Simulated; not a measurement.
**Single-point calculation, with input and output: CH8OSi3 (charge +4)**

The run: single-point calculation of CH8OSi3, charge +4. Method and program: RKS RPBE-d4/6-31++G**.

Some settings of this run were made unusual or wrong on purpose. The geometry comes from this level: PBE0-D4/def2-TZVP.

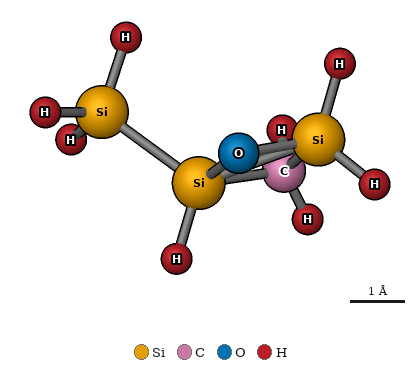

Fig. 1: The structure (ball-and-stick view, seen at a tilt).

## What the run reported

- outcome: converged
- total energy: −26775.6368 eV
- mean-field energy: −26774.8840 eV
- dispersion energy: −0.7528 eV
- SCF solution under orbital rotations: stable
- largest force (length of the vector): 3.282 eV/Å
- hardware: 4 threads of Arm Neoverse V2, 23 GiB of memory available, shared host
- wall time: 22 s (CPU time 82 s)
- peak memory: 0.68 GiB

## What went wrong

This input holds a deliberate fault: charge. The program still converged; that alone doesn't make its numbers results for the intended system.

## Input file
```yaml
crystal:
  periodic: [false, false, false]
  atoms:
    - {symbol: Si, position_ang: [-2.352626, 0.011268, -0.054157]}
    - {symbol: Si, position_ang: [-0.173678, 0.244682, 0.771197]}
    - {symbol: C, position_ang: [1.109793, -0.991253, 0.128692]}
    - {symbol: Si, position_ang: [1.879682, 0.572016, -0.592576]}
    - {symbol: O, position_ang: [0.652623, 1.517401, 0.043809]}
    - {symbol: H, position_ang: [-3.171172, 1.220100, 0.230929]}
    - {symbol: H, position_ang: [-2.312981, -0.209467, -1.525677]}
    - {symbol: H, position_ang: [-3.001333, -1.166837, 0.585616]}
    - {symbol: H, position_ang: [-0.182724, 0.391659, 2.253927]}
    - {symbol: H, position_ang: [1.693239, -1.501825, 0.895097]}
    - {symbol: H, position_ang: [0.751133, -1.718042, -0.600275]}
    - {symbol: H, position_ang: [1.920281, 0.645671, -2.075510]}
    - {symbol: H, position_ang: [3.208264, 0.949929, -0.046072]}
basis:
  gaussian: {orbitals: "6-31++G**"}
total_charge: 4
hamiltonian: {xc: {name: RPBE}, dispersion: d4}
accuracy: high
output: {forces: true}
```

Run as:
```bash
dft run in.yaml --threads 4 --pin off --events-out ev --progress --plain --max-ram 10444MiB
```

## The program's output
```
Functional definition: RPBE
  name "RPBE"
  cite "Hammer, Hansen & Nørskov, Phys. Rev. B 59, 7413 (1999) doi:10.1103/PhysRevB.59.7413"
  cite "Perdew, Burke & Ernzerhof, Phys. Rev. Lett. 77, 3865 (1996) doi:10.1103/PhysRevLett.77.3865"
  parameter kappa = 0.804
  parameter beta = 0.06672455060314922
  exchange = rpbe_x(kappa = kappa, mu = beta*pi^2/3)
  correlation = pbe_c(beta = beta)
3265 factors; integrals over basis functions are off by at most 3.9e-9 eV
mean field evaluation 1: about -26661.1998 eV, gradient 1.8e2 eV
mean field evaluation 2: about -24699.2389 eV, gradient 4.8e2 eV
mean field evaluation 4: about -26714.8111 eV, gradient 1.3e2 eV
mean field evaluation 8: about -26764.5642 eV, gradient 4.1e1 eV
mean field evaluation 16: about -26773.5647 eV, gradient 1.5e1 eV
mean field evaluation 32: about -26762.6271 eV, gradient 3.9e1 eV
mean field evaluation 64: about -26771.4793 eV, gradient 8.4e0 eV
mean field evaluation 96: about -26774.6980 eV, gradient 3.4e0 eV
mean field -26774.88395032 eV, -983.9588365062 hartree, gradient 3.0e-8 eV, S^2 0.000000; 6 other end points of the search recorded, 0 dependent functions left out
the calculation of the forces begins
reference -26774.88396879 eV, -983.9588371849 hartree; 30, 30 occupied and 125, 125 virtual orbitals, 3265 factors
Total energy: -26775.63677453 eV, -983.9865022855 hartree
Atom 0 at    -2.352626     0.011268    -0.054157 Å, force    -2.929537    -1.363068    -0.575932 eV/Å
Atom 1 at    -0.173678     0.244682     0.771197 Å, force     1.123944     1.225371     0.995616 eV/Å
Atom 2 at     1.109793    -0.991253     0.128692 Å, force    -0.044176    -2.707777    -0.329974 eV/Å
Atom 3 at     1.879682     0.572016    -0.592576 Å, force     1.046701     1.322178    -0.338968 eV/Å
Atom 4 at     0.652623     1.517401     0.043809 Å, force    -1.132903     1.914193     0.208062 eV/Å
Atom 5 at    -3.171172     1.220100     0.230929 Å, force    -0.417996     2.314924    -0.022081 eV/Å
Atom 6 at    -2.312981    -0.209467    -1.525677 Å, force     0.009549     0.259639    -1.731952 eV/Å
Atom 7 at    -3.001333    -1.166837     0.585616 Å, force     0.431257    -1.402168     1.013632 eV/Å
Atom 8 at    -0.182724     0.391659     2.253927 Å, force    -0.049531     0.195116     1.651573 eV/Å
Atom 9 at     1.693239    -1.501825     0.895097 Å, force     0.540558    -0.961125     0.888149 eV/Å
Atom 10 at     0.751133    -1.718042    -0.600275 Å, force     0.027264    -1.084414    -0.654218 eV/Å
Atom 11 at     1.920281     0.645671    -2.075510 Å, force    -0.199757    -0.174047    -2.073828 eV/Å
Atom 12 at     3.208264     0.949929    -0.046072 Å, force     1.594626     0.461179     0.969921 eV/Å
Dipole moment:    -0.367903    -0.699766    -0.179194 e Å
```
